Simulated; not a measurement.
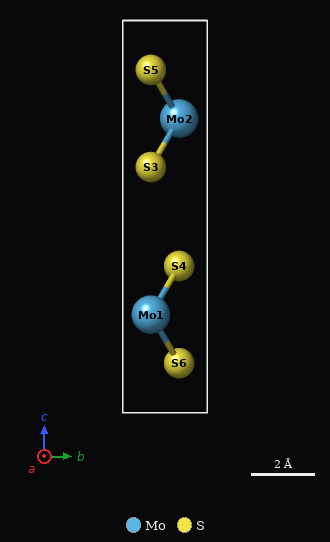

**Figure 1.** The input geometry (ball-and-stick view of the cell of the calculation, along the a axis; atoms are numbered from 1 in the order of the input). Near neighbours in the crystal (not all of them lie inside the picture): Mo has 6 S at 2.39 Å; S has 3 Mo at 2.39 Å.

## Single-point calculation of MoS2

- system: MoS2 (P6₃/mmc, 6 atoms in the cell)
- method: DFT, PBEsol, plane waves, PAW, no spin polarisation

The structure derives from a Materials Project entry. Figures and captions count atoms from 1; the log counts them from 0 in places.

### The input
```yaml
crystal:
  lattice:
    - [3.1413883142, 2.8e-09, 0.0]
    - [-1.5706941595, 2.7205220818, 0.0]
    - [0.0, 0.0, 12.5850874087]
  atoms:
    - { symbol: Mo, position: [0.6666666667, 0.3333333333, 0.25] }
    - { symbol: Mo, position: [0.3333333333, 0.6666666667, 0.75] }
    - { symbol: S, position: [0.6666666667, 0.3333333333, 0.6261196715] }
    - { symbol: S, position: [0.3333333333, 0.6666666667, 0.3738803285] }
    - { symbol: S, position: [0.6666666667, 0.3333333333, 0.8738803285] }
    - { symbol: S, position: [0.3333333333, 0.6666666667, 0.1261196715] }
basis:
  ecutwfc: 420
kpoints:
  mp_grid: { grid: [12, 12, 2] }
hamiltonian:
  xc: pbesol
scf:
  occupations: { method: gaussian, width: 0.02 }
  mixing: { algorithm: broyden, beta: 0.9 }
output:
  forces: true
  eigenvalues: true
  stress: true
```

Run on 4 threads of Intel Xeon @ 2.70GHz, 189 GiB of memory available, shared host.

Command:
```bash
dft run input.yaml --threads 4 --pin off --max-ram 8192MiB --backend cpu --events-out ev --progress --plain --runs-dir out
```

### Log
```
Engine: dft, x86_64-unknown-linux-gnu
Pseudopotentials: kind: paw
Pseudopotential: Mo, paw, valence charge 14, recommended cutoff 420 eV (normal), Mo.paw
Pseudopotential: S, paw, valence charge 6, recommended cutoff 420 eV (normal), S.paw
Functional definition: PBEsol
  exchange = pbesol_x
  correlation = pbesol_c
Crystal: 6 atoms, lattice volume = 107.555 Å³
Basis set: ecut = 420 eV, 2059 PW (Γ), exchange–correlation on 48×48×180 points (8 copies of the dense FFT grid, shifted against one another)
Bands: 32, of which v1, the nominal top of the filled ones, is band 26 counted from 1 (25 counted from 0)
Symmetry: 24 space group operations
Space group: P63/mmc (ITA 194), of the structure as read, at distance tolerance 4.8e-5 Å
k-points: 38 of 288
Non-local potential: Mo, projectors of the file, l = 0: 3, l = 1: 2, l = 2: 2, l = 3: 1
Non-local potential: S, projectors of the file, l = 0: 2, l = 1: 2, l = 2: 2
PAW form: soft (Blöchl's): semilocal exchange-correlation on the pseudo side does not see the compensation charge
PAW frozen core: Mo, regenerated for the run's functional, and the local potential with it (the file was generated under x = pbe(κ = 0.804, μ = 0.2195149727645171), c = pbe(β = 0.06672455060314922))
PAW frozen core: S, regenerated for the run's functional, and the local potential with it (the file was generated under x = pbe(κ = 0.804, μ = 0.2195149727645171), c = pbe(β = 0.06672455060314922))
PAW one-centre angular grid: Mo, 590 points (default); XC on 64 Gauss nodes
PAW one-centre angular grid: S, 110 points (default); XC on 64 Gauss nodes
Initial density: superposition of atomic densities (neutral atoms: chi_scale 0, normalization atom), corrected by the library's trained network
Initial wavefunctions: pseudopotential atomic-orbital guess
Functional: x = pbesol(κ = 0.804, μ = 0.12345679012345678), c = pbesol(β = 0.046)
SCF iter   1: F=—  HF=-13340.337058 eV  |F-HF|=—  |Δ(HF+E_count)|=         —  Δρ=6.80e-3  dr2=4.01e-2  ethr=1.77e-3  ⟨swp⟩=7.1  Hψ=5398  notcnv=0
preconditioner: auto → Resta (q_TF=auto, 2.417 Å⁻¹)  ε∞=8.5  [insulator: Δε(μ)=0.979 eV  Ē_g=7.834 eV  σ=0.020 eV  W_gap=1.00  n_scr=26 (ndim 8)  ℏωp=21.5 eV  f_vac=0.025  D(μ)=0.00/eV (n_scr^D=0)  ε∞_Penn≈8.5]
SCF iter   2: F=—  HF=-13340.345075 eV  |F-HF|=—  |Δ(HF+E_count)|=   8.02e-3  Δρ=3.76e-3  dr2=3.26e-2  ethr=7.70e-5  ⟨swp⟩=2.7  Hψ=2402  notcnv=0  defer=58  κ⁻¹=1.0e0(r=1)
SCF iter   3: F=—  HF=-13340.340845 eV  |F-HF|=—  |Δ(HF+E_count)|=   4.23e-3  Δρ=1.16e-3  dr2=1.88e-3  ethr=6.26e-5  ⟨swp⟩=2.1  Hψ=1750  notcnv=0  defer=58  κ⁻¹=2.8e-2(r=2)
SCF iter   4: F=—  HF=-13340.340812 eV  |F-HF|=—  |Δ(HF+E_count)|=   3.27e-5  Δρ=1.45e-4  dr2=5.55e-5  ethr=3.61e-6  ⟨swp⟩=2.0  Hψ=1696  notcnv=0  defer=58  κ⁻¹=4.8e-4(r=3)
SCF iter   5: F=—  HF=-13340.340821 eV  |F-HF|=—  |Δ(HF+E_count)|=   9.13e-6  Δρ=3.73e-5  dr2=2.72e-6  ethr=1.07e-7  ⟨swp⟩=2.0  Hψ=1720  notcnv=0  defer=58  κ⁻¹=2.2e-5(r=4)
SCF iter   6: F=—  HF=-13340.340823 eV  |F-HF|=—  |Δ(HF+E_count)|=   1.61e-6  Δρ=8.23e-6  dr2=1.27e-7  ethr=5.23e-9  ⟨swp⟩=2.0  Hψ=1735  notcnv=0  defer=58  κ⁻¹=1.7e-6(r=5)
SCF iter   7: F=-13340.340823 eV  HF=-13340.340823 eV  |F-HF|=4.62e-9  |Δ(HF+E_count)|=   1.09e-7  Δρ=2.65e-6  dr2=8.53e-9  ethr=1.92e-10  ⟨swp⟩=7.7  Hψ=4670  notcnv=0
SCF 1 converged in 7 iterations: F = -13340.340823 eV  dr2 = 8.53e-9
  greatest PAW one-centre occupation: 0.999 electrons in one spin orbital (limit 2), on the Mo atom at site 1 (counted from 0), in its partial waves of l = 0
SCF converged after 7 iterations
Stability not checked: this state was not tested for a lower state beside it, because the mixer in use, unlike msr1, does not test its closes by its own steps (another_mixer; see scf.mixing.algorithm and scf.lower_state_search)
Free energy (F): -13340.340823 eV
Harris-Foulkes:  -13340.340823 eV  (|F-HF|=4.62e-9)
Internal energy: -13340.340823 eV  (E = F + TS)
E sigma→0 (E₀):  -13340.340823 eV
Fermi energy:    11.135239 eV
--- Per-component energies (eV) ---
  E_band       = -321.108821
  E_kinetic    = 1313.339022
  E_local      = -4129.359640  (includes V_loc(G=0)·N_el)
  E_nonlocal   = 402.864448
  E_hartree    = 1605.541337
  E_xc         = -751.658591
  E_vxc        = -809.555127  (∫ρ·V_xc dr)
  E_paw        = -8623.833243  (= ΣΔE_a)
  E_vpaw       = -309.483939  (= ΣTr[D̂ρ^β])
  E_aug_tail   = 0.000061  (compensation charges beyond the density's cutoff)
  E_ewald      = -3157.900613
  E_core_change = 0.666396  (= ΣΔE_core)
  E_smearing   = -0.000000  (= −TS)
  E_closure    = 0.000000  (closes the sum)
  Σ components = -13340.340823   (vs F -13340.340823, Δ=0.00e0)
--- Forces (eV/Å), atoms counted from 1 ---
  atom   1  Mo    -0.00000000     0.00000000     0.00000000
  atom   2  Mo    -0.00000000    -0.00000000     0.00000000
  atom   3  S      0.00000000    -0.00000000    -0.00061073
  atom   4  S     -0.00000000     0.00000000     0.00061073
  atom   5  S      0.00000000    -0.00000000     0.00061073
  atom   6  S     -0.00000000     0.00000000    -0.00061073
  max |Σ_I F_I| component: 6.94e-18 eV/Å
--- Stress (GPa, compression-positive) ---
        0.002168      -0.000000       0.000000
        0.000000       0.002168       0.000000
        0.000000       0.000000       0.003531
  P = ⅓ Tr σ = 0.0026 GPa (0.026 kbar)
--- Band table (eV; the first three rows and the last of 38) ---
  k-point 0: bands = ["-50.6532", "-50.6532", "-24.8598", "-24.8597", "-24.5952", "-24.5952", "-24.5952", "-24.5952", "-4.2936", "-4.0884", "-3.0069", "-2.6592", "3.8160", "4.6832", "7.2610", "7.4257", "7.4257", "7.4341", "7.4341", "8.5712", "8.5712", "8.6027", "8.6027", "9.3301", "9.5126", "10.6441", "12.9236", "12.9236", "12.9432", "12.9432", "13.1421", "13.1421"]
  k-point 1: bands = ["-50.6532", "-50.6532", "-24.8598", "-24.8598", "-24.5952", "-24.5952", "-24.5952", "-24.5952", "-4.2025", "-4.2025", "-2.8235", "-2.8235", "4.1915", "4.1915", "7.4298", "7.4298", "7.4298", "7.4298", "8.0827", "8.0827", "8.5870", "8.5870", "8.5870", "8.5870", "10.3512", "10.3512", "12.9293", "12.9293", "12.9293", "12.9293", "13.2098", "13.2098"]
  k-point 2: bands = ["-50.6502", "-50.6502", "-24.8539", "-24.8538", "-24.6250", "-24.6250", "-24.6019", "-24.6019", "-4.1835", "-3.9793", "-2.9566", "-2.6195", "3.9407", "4.8050", "7.0408", "7.1830", "7.1973", "7.5382", "7.5506", "8.1124", "8.3965", "8.4317", "8.6881", "9.5261", "9.5592", "10.4705", "12.7848", "12.8215", "12.8948", "13.0001", "13.0076", "13.0980"]
  k-point 37: bands = ["-50.6022", "-50.6022", "-24.9208", "-24.9208", "-24.8708", "-24.8708", "-24.7600", "-24.7600", "-1.8702", "-1.8702", "-1.8481", "-1.8481", "4.4470", "4.4470", "5.2903", "5.2903", "5.8415", "5.8415", "6.3378", "6.3378", "7.2003", "7.2003", "7.8448", "7.8448", "10.0330", "10.0330", "11.8528", "11.8528", "13.0286", "13.0286", "13.7205", "13.7205"]
```

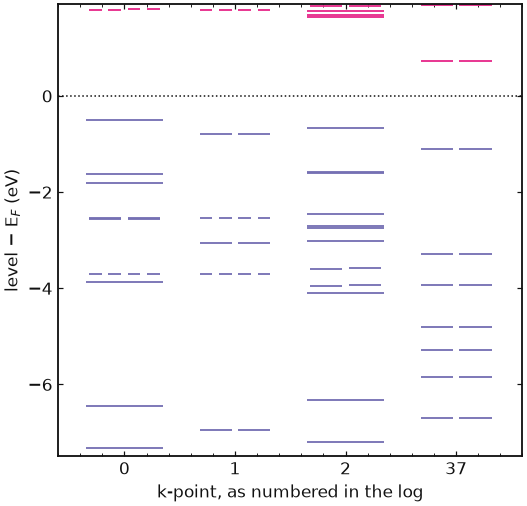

**Figure 2.** Kohn–Sham levels near the Fermi level (dotted) at the few k-points that the log prints; levels within 0.02 eV of each other stand side by side. Among these points the highest filled and lowest empty levels are 1.21 eV apart; the gap on the full mesh, 0.98 eV, has an edge at a point that isn't printed.

### Summary

```csv
quantity,value
outcome,converged
space group (tolerance 0.01 Å),P6₃/mmc (194)
electrons treated,52
free energy,−13340.3408 eV
Fermi energy,11.135 eV
gap on the k-point mesh,0.98 eV
pressure,0.00 GPa
largest force (length of the vector),0.001 eV/Å
wall time,2.9 s (CPU time 9.4 s)
peak memory,0.49 GiB
```

### Notes

Settings chosen away from the usual ones: scf.mixing.algorithm set to broyden; scf.mixing.beta set to 0.9.
